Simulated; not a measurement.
# Collinear magnetic orders of GdPd3, part 2 of 2

Aim: find out whether GdPd3 carries moments, and which collinear order costs least.

Plane-wave spin-polarised DFT; first run at PBE with U = 6 eV on Gd f; each input names its own settings.

So far, largest site moment (μB): step 2 (run 1 (ferro +)) 7.02; step 3 (start 2: antiferro q=(0,1/2,1/2) +−) 7.03.

The database entry behind the starting cell differs from later determinations by our own check (about 0.3 % short), so it need not match the best structure at ambient conditions.

### Step 4. Run 3 (antiferro q=(0,0,1/2) +−)

Level of this step: PBE with U = 6 eV on Gd f; plane-wave spin-polarised DFT, collinear, PAW, self-consistent single point; PAW set soft_1.

A self-consistent run from these starting moments shows which magnetic state they lead to.

This order needs a doubled cell of 8 atoms.

This run holds the same structure in another cell (b 8.160 → 4.080 Å, c 5.770 → 8.160 Å, α 45.0 → 90.0°).

The input, input.yaml:

```yaml
crystal:
  lattice:
    - [4.08, 0.0, 0.0]
    - [0.0, 4.08, 0.0]
    - [0.0, 0.0, 8.16]
  atoms:
    - { symbol: Gd, position: [0.0, 0.0, 0.0], spin: 7.0 }
    - { symbol: Gd, position: [0.0, 0.0, 0.5], spin: -7.0 }
    - { symbol: Pd, position: [0.0, 0.5, 0.25] }
    - { symbol: Pd, position: [0.0, 0.5, 0.75] }
    - { symbol: Pd, position: [0.5, 0.0, 0.25] }
    - { symbol: Pd, position: [0.5, 0.0, 0.75] }
    - { symbol: Pd, position: [0.5, 0.5, 0.0] }
    - { symbol: Pd, position: [0.5, 0.5, 0.5] }
magnetization:
  spin_polarized: true
kpoints:
  mp_grid: { grid: [8, 8, 4] }
hamiltonian:
  xc: pbe
  hubbard:
    sites: [{ species: Gd, l: f, u_eff: 6.0 }]
    projectors: ortho-atomic
  pseudopotentials: { kind: paw, paw: { folder: soft_1 } }
scf:
  occupations: { method: fermi_dirac, width: 0.05 }
  lower_state_search: "off"
checkpoint:
  write: ground.run
  compress: false
  write_wavefunctions: false
  write_every: 100000
```

Started as:

```bash
> dft run input.yaml --threads 4 --pin off --max-ram 8192MiB --backend cpu --events-out ev --progress --plain --runs-dir out
```

Numbers of over 12 decimals in the logs are rounded to 6 here.

Log:

```text
[...]
Crystal: 8 atoms, lattice volume = 135.835 Å³
Basis set: ecut = 420 eV, 2699 PW (Γ)
Bands: 95, of which v1, the nominal top of the filled ones, is band 72 counted from 1 (71 counted from 0)
Symmetry: 16 space group operations
[...]
k-points: 45 of 256
[...]
Starting moments: Σ|m| = 14 μB on 2 of 8 sites
[...]
Free energy (F): -60508.785220 eV
[...]
Internal energy: -60508.764233 eV  (E = F + TS)
E sigma→0 (E₀):  -60508.774727 eV
Entropy (-TS):   -0.020987 eV (-2.623 meV/atom)
Fermi energy:    18.650502 eV
[...]
Occupation matrices written to <dir>
[key lines of the parts left out:]
SCF converged after 15 iterations
Magnetization: 0.0000 μB (72.0000 up, 72.0000 down)
```

Wall time 16 s (4 threads of Intel Xeon at 2.70GHz, shared host); peak memory 1.2 GiB.

Site moment by atom:

| atom | site moment (μB) |
| --- | --- |
| Gd1 | 7.03 |
| Gd2 | -7.03 |
| Pd3 | 0.00 |
| Pd4 | 0.00 |
| Pd5 | 0.00 |
| Pd6 | 0.00 |
| Pd7 | -0.02 |
| Pd8 | 0.02 |

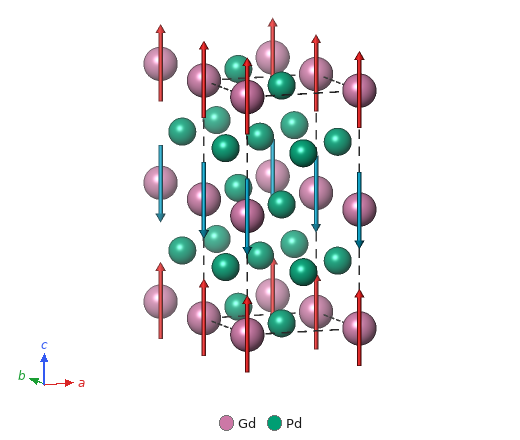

Site moment as arrows, the longest 7.03 μB. Up and down stand for the sign. Arrows give size and sign along the axis of quantisation, drawn up and down the page. The two directions have two colours. 1×2×1 cells are drawn. Some periodic images of atoms are drawn too.

The run ends antiferromagnetic, with moments up to 7.03 μB, 0.756 meV an atom below the first run in free energy.

### Step 5. Run 4 (antiferro q=(1/2,1/2,1/2) +−)

This order needs a doubled cell of 8 atoms.

This run holds the same structure in another cell (a 4.080 → 8.160 Å, b 4.080 → 5.770 Å, c 8.160 → 5.770 Å, α 90.0 → 60.0°, β 90.0 → 45.0°, γ 90.0 → 45.0°).

input.yaml, the sections that differ from step 4:

```yaml
crystal:
  lattice:
    - [8.16, 0.0, 0.0]
    - [4.08, 4.08, 0.0]
    - [4.08, 0.0, 4.08]
  atoms:
    - { symbol: Gd, position: [0.0, 0.0, 0.0], spin: 7.0 }
    - { symbol: Gd, position: [0.5, 0.0, 0.0], spin: -7.0 }
    - { symbol: Pd, position: [0.5, 0.5, 0.5] }
    - { symbol: Pd, position: [0.0, 0.5, 0.5] }
    - { symbol: Pd, position: [0.0, 0.0, 0.5] }
    - { symbol: Pd, position: [0.5, 0.0, 0.5] }
    - { symbol: Pd, position: [0.0, 0.5, 0.0] }
    - { symbol: Pd, position: [0.5, 0.5, 0.0] }
kpoints:
  mp_grid: { grid: [4, 8, 8] }
# magnetization, hamiltonian, scf, checkpoint: as in step 4
```

Log:

```text
[...]
Crystal: 8 atoms, lattice volume = 135.835 Å³
Basis set: ecut = 420 eV, 2685 PW (Γ)
Bands: 95, of which v1, the nominal top of the filled ones, is band 72 counted from 1 (71 counted from 0)
Symmetry: 48 space group operations
[...]
k-points: 19 of 256
[...]
Starting moments: Σ|m| = 14 μB on 2 of 8 sites
[...]
Free energy (F): -60508.784630 eV
[...]
Internal energy: -60508.762152 eV  (E = F + TS)
E sigma→0 (E₀):  -60508.773391 eV
Entropy (-TS):   -0.022479 eV (-2.810 meV/atom)
Fermi energy:    18.653604 eV
[...]
Occupation matrices written to <dir>
[key lines of the parts left out:]
SCF converged after 14 iterations
Magnetization: 0.0000 μB (72.0000 up, 72.0000 down)
```

Wall time 6.9 s (4 threads); peak memory 0.88 GiB.

The run ends antiferromagnetic, with moments up to 7.03 μB, 0.682 meV an atom below the first run in free energy.

### Step 6. Ranking

Lowest of the starts tried; no proof of the ground state. Ranking, by row:

| typed order | final state | order kept | energy over the lowest (meV an atom) | energy (meV a magnetic atom) | largest moment (μB) | net moment (μB a cell) | atoms |
| --- | --- | --- | --- | --- | --- | --- | --- |
| antiferro q=(0,1/2,1/2) +- | antiferromagnetic | yes | 0 | 0 | 7.031 | 0 | 8 |
| antiferro q=(0,0,1/2) +- | antiferromagnetic | yes | 0.258 | 1.033 | 7.029 | 0 | 8 |
| antiferro q=(1/2,1/2,1/2) +- | antiferromagnetic | yes | 0.332 | 1.328 | 7.027 | 0 | 8 |
| ferro + | ferromagnetic | yes | 1.014 | 4.057 | 7.022 | 7.03 | 4 |

### Step 7. Check by the couplings

Couplings from a run on the lowest state (constrained moments), the nearest shells, then any above a tenth of the largest J:

```
 pair  distance (Å)  mean J (meV)  range within the shell (meV)
Gd–Gd          4.08        -0.188                         0.065
Gd–Gd          5.77      -0.00611                         0.017
Gd–Gd          7.07        0.0263                             0
Gd–Gd          8.16       -0.0259                             0
Gd–Gd          9.12       0.00255                             0
```

With E = −Σ J e·e over ordered pairs, summed pair by pair out to 9.99 Å, the orders cost (meV a magnetic atom):

```csv
typed order,self-consistent,from the couplings
"antiferro q=(0,1/2,1/2) +-",0.0,0.0
"antiferro q=(0,0,1/2) +-",1.0,1.3
"antiferro q=(1/2,1/2,1/2) +-",1.3,0.9
ferro +,4.1,2.6
```

### Step 8. Results

| Property | Result |
| --- | --- |
| lowest state found | antiferromagnetic (typed antiferro q=(0,1/2,1/2) +−) |
| largest site moment in that state | 7.03 μB |
| net moment a cell in that state | 0 μB |
| next state | antiferromagnetic, 1.03 meV a magnetic atom higher |

What this shows: Of the runs that finished, the antiferromagnetic state from the start «antiferro q=(0,1/2,1/2) +−» lies lowest, with moments up to 7.03 μB, 1.0 meV a magnetic atom below the next, another antiferromagnetic state. The two lowest states lie so close that the mesh, the functional or spin–orbit coupling could swap them. The moments on Gd change by no more than 1 % between the orders, so they keep their size. A coupling run on the lowest state with moments reads a negative rotation (-0.87 meV a cell at q = (0.38, 0.25, 0.00) of its cell, a point of a coarse mesh), so another order, collinear or not, may lie lower; for orders in the ranking the self-consistent energies outweigh this reading. The couplings rank the orders otherwise than the self-consistent runs; why was not tested.

To bear in mind: Only free energies at a smearing of 0.05 eV are compared; with states at the Fermi level the differences shift at zero width. Only 4 distinct collinear end states were compared; further patterns, canted and longer-period orders are not in the ranking. The cell is a database entry; whether it is the phase that this substance takes at low temperature was not checked, so the results belong to this structure alone. The program's own search for lower states was off in the run that this rests on. The 4f shell is half filled, so it carries no orbital moment to first order.

[Logs and program files are shortened in this print: banners, set-up blocks, solver, clock and traceback lines can be left out without a mark of their own.]

[Logs are printed without paths, hosts, clocks, repeated set-up lines and the standing remarks that a program may print on its own settings, such as how far it seeks lower states.]

[Hosts, paths, dates, database ids (printed as entryN), source tags and the programs' standing remarks are cut or masked in the printed files.]

[Where a cell is said to come from a database of computed structures, the database is the Materials Project.]
